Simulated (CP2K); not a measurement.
```
CELL_PARAMETERS angstrom
4.59761 -2.65443 3.75393
0.00000 5.30886 3.75393
-4.59761 -2.65443 3.75393
ATOMIC_POSITIONS crystal
Au 0.00000 0.50000 0.50000
Au 0.50000 0.00000 0.50000
Au 0.00000 0.00000 0.00000
Au 0.50000 0.50000 0.00000
In 0.25000 0.75000 0.75000
In 0.75000 0.25000 0.75000
In 0.25000 0.25000 0.25000
In 0.75000 0.75000 0.25000
In 0.25000 0.25000 0.75000
In 0.75000 0.75000 0.75000
In 0.25000 0.75000 0.25000
In 0.75000 0.25000 0.25000
```

Space group Fm-3m; computed pressure about 7 GPa in this cell.

Computed with CP2K, Kohn-Sham DFT of a periodic cell, PBE, GTH-PBE with UZH-TZVP basis.

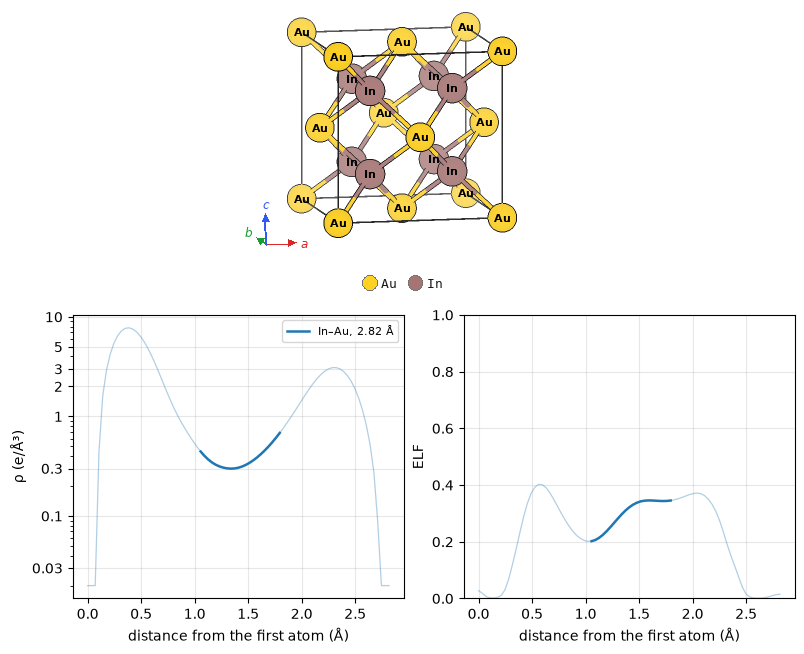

In2Au. Valence charge density (pseudo) and ELF along straight lines between neighbouring atoms. Thin, pale parts lie inside the atomic spheres. The structure is drawn too.

The density is the valence pseudo-density of a pseudopotential calculation; it isn't the true density close to the nuclei.

Q: What can be read from the curves?

A: In–Au (2.82 Å): ρ at the midpoint is about 0.31 e/Å³; the ELF is about 0.30 at the midpoint.

Time and hardware: the PBE single point behind this (3 atoms in its input) took 3.6 min of wall time on one thread of Intel Xeon 6975P-C (Granite Rapids). The command was `OMP_NUM_THREADS=1 cp2k.psmp -i in2au_scf.inp -o in2au_scf.out`. The host was shared with other jobs, which can slow a run.
